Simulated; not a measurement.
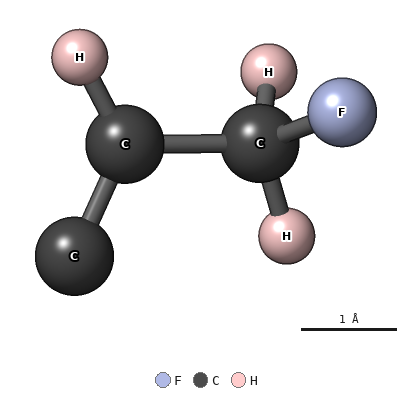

The input geometry (ball-and-stick view, seen at a tilt).

## Run report: C3H3F, single-point calculation

System: C3H3F.
Method: RKS B3LYP-D4/def2-TZVPP.

The geometry comes from this level: PBE0-D4/def2-TZVP.

### Input file
```yaml
crystal:
  periodic: [false, false, false]
  atoms:
    - {symbol: F, position_ang: [-1.495742, -1.142101, -0.169782]}
    - {symbol: C, position_ang: [-0.688329, -0.134197, -0.641240]}
    - {symbol: C, position_ang: [0.766858, 0.952781, 0.830515]}
    - {symbol: C, position_ang: [0.616297, -0.115714, 0.117597]}
    - {symbol: H, position_ang: [-0.487287, -0.322524, -1.699108]}
    - {symbol: H, position_ang: [-1.219161, 0.815437, -0.540434]}
    - {symbol: H, position_ang: [1.317097, -0.939756, 0.037739]}
basis:
  gaussian: {orbitals: def2-TZVPP}
hamiltonian: {xc: {name: B3LYP}, dispersion: d4}
```

Run on 2 threads of Arm Neoverse V1, 23 GiB of memory available, shared host.

Launch command:
```bash
dft run in.yaml --threads 2 --pin off --events-out ev --progress --plain --max-ram 4352MiB
```

### Log
```
Functional definition: B3LYP
  name "B3LYP"
  cite "Stephens, Devlin, Chabalowski & Frisch, J. Phys. Chem. 98, 11623 (1994) doi:10.1021/j100096a001"
  cite "Becke, Phys. Rev. A 38, 3098 (1988) doi:10.1103/PhysRevA.38.3098"
  cite "Lee, Yang & Parr, Phys. Rev. B 37, 785 (1988) doi:10.1103/PhysRevB.37.785"
  cite "Vosko, Wilk & Nusair, Can. J. Phys. 58, 1200 (1980) doi:10.1139/p80-159"
  parameter a0 = 0.2
  parameter ax = 0.72
  parameter ac = 0.81
  exchange = (1 - a0 - ax)*slater_x + ax*b88_x + a0*exact_x
  correlation = (1 - ac)*vwn_rpa_c + ac*lyp_c
873 factors; their error is unknown
mean field evaluation 1: about -5870.1876 eV, gradient 4.7e1 eV
mean field evaluation 2: about -5867.7563 eV, gradient 5.6e1 eV
mean field evaluation 4: about -5874.9713 eV, gradient 3.0e0 eV
mean field evaluation 8: about -5874.9960 eV, gradient 7.2e-2 eV
mean field evaluation 16: about -5874.9943 eV, gradient 5.3e-5 eV
mean field -5874.99434822 eV, -215.9020600829 hartree, gradient 5.3e-5 eV, S^2 0.000000; 0 other end points of the search recorded, 0 dependent functions left out
reference -5874.99456877 eV, -215.9020681878 hartree; 15, 15 occupied and 151, 151 virtual orbitals, 873 factors
Total energy: -5875.15244487 eV, -215.9078700278 hartree
```

### Results in brief

```json
{"quantity": "outcome", "value": "converged"}
{"quantity": "total energy", "value": "−5875.1524 eV"}
{"quantity": "mean-field energy", "value": "−5874.9946 eV"}
{"quantity": "dispersion energy", "value": "−0.1579 eV"}
{"quantity": "SCF solution under orbital rotations", "value": "stable"}
{"quantity": "wall time", "value": "1.9 s (CPU time 3.7 s)"}
{"quantity": "peak memory", "value": "0.27 GiB"}
```
